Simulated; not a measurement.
# Single-point calculation of Rh

Rh (P6₃/mmc, 2 atoms in the cell), computed with DFT PBE, scalar-relativistic, plane waves, PAW, no spin polarisation.

The structure derives from a Materials Project entry. It belongs to a series of runs on one base structure; here: structure listed in a database for this formula (P6_3/mmc, No. 194). Figures and captions count atoms from 1; the log counts them from 0 in places.

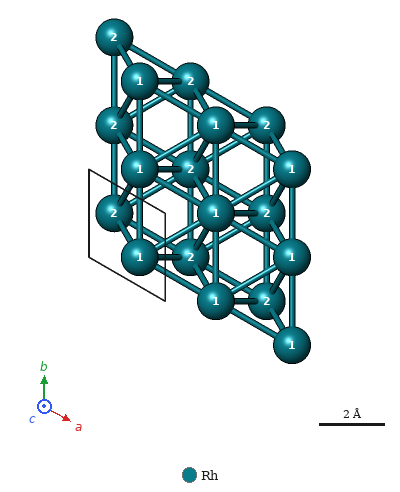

Figure 1. The structure (ball-and-stick view of the cell of the calculation, repeated 3 × 3 × 1, along the c axis; atoms are numbered from 1 in the order of the input).

The input:
```yaml
crystal:
  lattice:
    - [2.7309790422, 0.0, 0.0]
    - [-1.3654895211, 2.3650972278, 0.0]
    - [0.0, 0.0, 4.428489]
  atoms:
    - { symbol: Rh, position: [0.66666667, 0.33333333, 0.75] }
    - { symbol: Rh, position: [0.33333333, 0.66666667, 0.25] }
basis:
  ecutwfc: 420
kpoints:
  mp_grid: { grid: [9, 9, 4] }
hamiltonian:
  xc: pbe
scf:
  occupations: { method: gaussian, width: 0.1 }
  lower_state_search: "off"
output:
  forces: true
  stress: true
  eigenvalues: true
```

Hardware: 1 thread of an x86-64 CPU, shared host.

The program's output:
```
Engine: dft, x86_64-unknown-linux-gnu
Pseudopotentials: kind: paw
Pseudopotential: Rh, paw, valence charge 17, recommended cutoff 420 eV (normal), Rh.paw
Functional definition: PBE
  parameter kappa = 0.804
  parameter beta = 0.06672455060314922
  exchange = pbe_x(kappa = kappa, mu = beta*pi^2/3)
  correlation = pbe_c(beta = beta)
Crystal: 2 atoms, lattice volume = 28.604 Å³
Basis set: ecut = 420 eV, 573 PW (Γ), exchange–correlation on 40×40×60 points (8 copies of the dense FFT grid, shifted against one another)
Bands: 21, of which v1, the nominal top of the filled ones, is band 17 counted from 1 (16 counted from 0)
Symmetry: 24 space group operations
Space group: P63/mmc (ITA 194), of the structure as read, at distance tolerance 3.1e-5 Å
k-points: 36 of 324
Non-local potential: Rh, projectors of the file, l = 0: 3, l = 1: 2, l = 2: 2, l = 3: 1
PAW form: soft (Blöchl's): semilocal exchange-correlation on the pseudo side does not see the compensation charge
PAW one-centre angular grid: Rh, 590 points (default); XC on 64 Gauss nodes
Initial density: superposition of atomic densities (neutral atoms: chi_scale 0, normalization atom), corrected by the library's trained network
Initial wavefunctions: pseudopotential atomic-orbital guess
Functional: x = pbe(κ = 0.804, μ = 0.2195149727645171), c = pbe(β = 0.06672455060314922)
SCF iter   1: F=—  HF=-12805.732654 eV  |F-HF|=—  |Δ(HF+E_count)|=         —  Δρ=9.50e-3  dr2=4.27e-3  ethr=1.77e-3  ⟨swp⟩=4.6  Hψ=2910  notcnv=0
preconditioner: auto → none  [metal: Δε(μ)=0.090 eV  Ē_g=7.311 eV  σ=0.100 eV  W_gap=0.44  n_scr=8 (ndim 8)  ℏωp=29.5 eV  f_vac=0.000  D(μ)=2.33/eV (n_scr^D=22)  sad-step TF]
SCF iter   2: F=—  HF=-12805.734832 eV  |F-HF|=—  |Δ(HF+E_count)|=   2.18e-3  Δρ=5.23e-3  dr2=1.49e-3  ethr=1.26e-5  ⟨swp⟩=2.0  Hψ=1338  notcnv=0
SCF iter   3: F=—  HF=-12805.735244 eV  |F-HF|=—  |Δ(HF+E_count)|=   4.12e-4  Δρ=5.26e-4  dr2=5.10e-5  ethr=4.37e-6  ⟨swp⟩=2.1  Hψ=1031  notcnv=0
SCF iter   4: F=—  HF=-12805.735261 eV  |F-HF|=—  |Δ(HF+E_count)|=   1.73e-5  Δρ=1.47e-4  dr2=1.09e-6  ethr=1.50e-7  ⟨swp⟩=2.0  Hψ=1122  notcnv=0
iter 5 did not close the SCF: its close was put off for the readings that it lacked (scf_convergence_deferred on its scf_iter line)
SCF iter   5: F=-12805.735263 eV  HF=-12805.735263 eV  |F-HF|=1.40e-9  |Δ(HF+E_count)|=   2.12e-6  Δρ=2.79e-5  dr2=7.91e-8  ethr=3.19e-9  ⟨swp⟩=2.4  Hψ=1172  notcnv=0
SCF iter   6: F=-12805.735263 eV  HF=-12805.735263 eV  |F-HF|=7.48e-9  |Δ(HF+E_count)|=   2.72e-8  Δρ=6.74e-6  dr2=1.08e-8  ethr=2.33e-10  ⟨swp⟩=2.5  Hψ=2672  notcnv=0
the search or the solves at the SCF's close seem to have found levels that the self-consistency loop had missed (the run counts 1). By its estimate they hold under 1e-12 electrons; where the run keeps them, the occupations were computed again with them
SCF 1 converged in 6 iterations: F = -12805.735263 eV  dr2 = 1.08e-8
  greatest PAW one-centre occupation: 1.000 electrons in one spin orbital (limit 2), on the Rh atom at site 1 (counted from 0), in its partial waves of l = 0
```

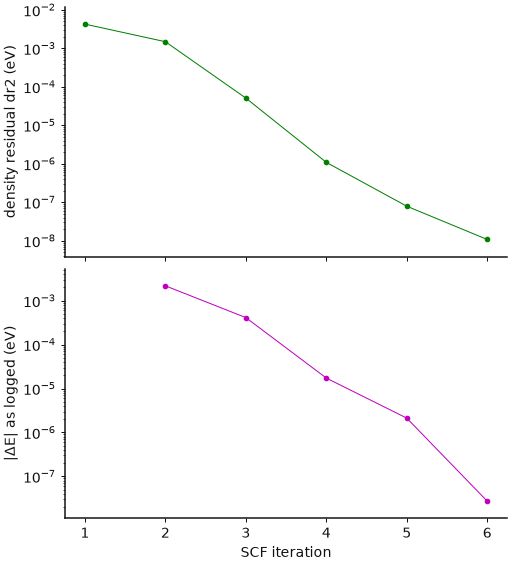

Figure 2. Convergence of the self-consistent field: density residual dr2 and size of the energy change against the SCF iteration. The residual falls at every step.

```
SCF converged after 6 iterations
Free energy (F): -12805.735263 eV
Harris-Foulkes:  -12805.735263 eV  (|F-HF|=7.48e-9)
Internal energy: -12805.723559 eV  (E = F + TS)
E sigma→0 (E₀):  -12805.729411 eV
Entropy (-TS):   -0.011705 eV (-5.852 meV/atom)
Fermi energy:    21.289193 eV
--- Per-component energies (eV) ---
  E_band       = -202.971909
  E_kinetic    = 1144.549315
  E_local      = -3223.810076  (includes V_loc(G=0)·N_el)
  E_nonlocal   = 709.146223
  E_hartree    = 1132.620566
  E_xc         = -443.041580
  E_vxc        = -556.105118  (∫ρ·V_xc dr)
  E_paw        = -7173.690657  (= ΣΔE_a)
  E_vpaw       = -542.002050  (= ΣTr[D̂ρ^β])
  E_aug_tail   = 0.001749  (compensation charges beyond the density's cutoff)
  E_ewald      = -4951.499097
  E_smearing   = -0.011705  (= −TS)
  E_closure    = -0.000000  (closes the sum)
  Σ components = -12805.735263   (vs F -12805.735263, Δ=0.00e0)
--- Forces (eV/Å), atoms counted from 1 ---
  atom   1  Rh    -0.00000000     0.00000000    -0.00000000
  atom   2  Rh     0.00000000    -0.00000000     0.00000000
  max |Σ_I F_I| component: 4.63e-18 eV/Å
--- Stress (GPa, compression-positive) ---
       -3.606985      -0.000000      -0.000000
        0.000000      -3.606985      -0.000000
       -0.000000      -0.000000      -4.706256
  P = ⅓ Tr σ = -3.9734 GPa (-39.734 kbar)
--- Band table (eV; the first three rows and the last of 36) ---
  k-point 0: bands = ["-57.4723", "-57.3743", "-25.6419", "-25.0807", "-25.0807", "-24.9907", "-24.9878", "-24.9878", "13.6043", "15.4877", "18.4260", "18.5077", "18.5077", "18.9939", "18.9939", "19.5802", "19.5802", "21.4921", "21.4921", "22.1116", "29.5726"]
  k-point 1: bands = ["-57.4580", "-57.3887", "-25.5490", "-25.0886", "-25.0672", "-25.0672", "-25.0015", "-25.0015", "14.1940", "15.6114", "18.2277", "18.3547", "18.3547", "18.7586", "18.7586", "20.1109", "20.1109", "20.2970", "21.4201", "21.4201", "32.1659"]
  k-point 2: bands = ["-57.4235", "-57.4235", "-25.3214", "-25.3214", "-25.0344", "-25.0344", "-25.0344", "-25.0344", "15.3931", "15.3931", "18.3139", "18.3139", "18.4083", "18.4083", "18.4083", "18.4083", "20.9475", "20.9475", "20.9475", "20.9475", "35.9249"]
  k-point 35: bands = ["-57.3544", "-57.3544", "-25.5032", "-25.5032", "-25.3669", "-25.3669", "-25.1094", "-25.1094", "16.7944", "16.7944", "17.3144", "17.3144", "18.3976", "18.3976", "19.6148", "19.6148", "21.5636", "21.5636", "28.6512", "28.6512", "30.6636"]
```

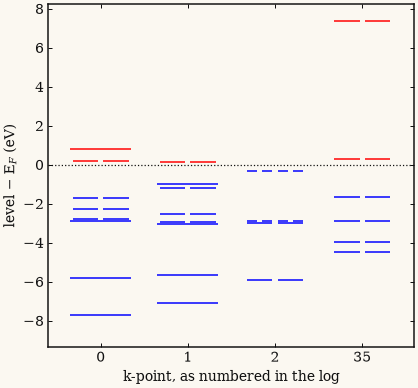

Figure 3. Kohn–Sham levels near the Fermi level (dotted) at the few k-points that the log prints; levels within 0.02 eV of each other stand side by side. The system is metallic on the full mesh.

Summary:

- outcome: converged
- space group (tolerance 0.01 Å): P6₃/mmc (194)
- electrons treated: 34
- free energy: −12805.7353 eV
- Fermi energy: 21.289 eV
- gap on the k-point mesh: none (metallic)
- pressure: −3.97 GPa
- largest force (length of the vector): under 0.001 eV/Å
- wall time: 0.86 s
- peak memory: 0.46 GiB
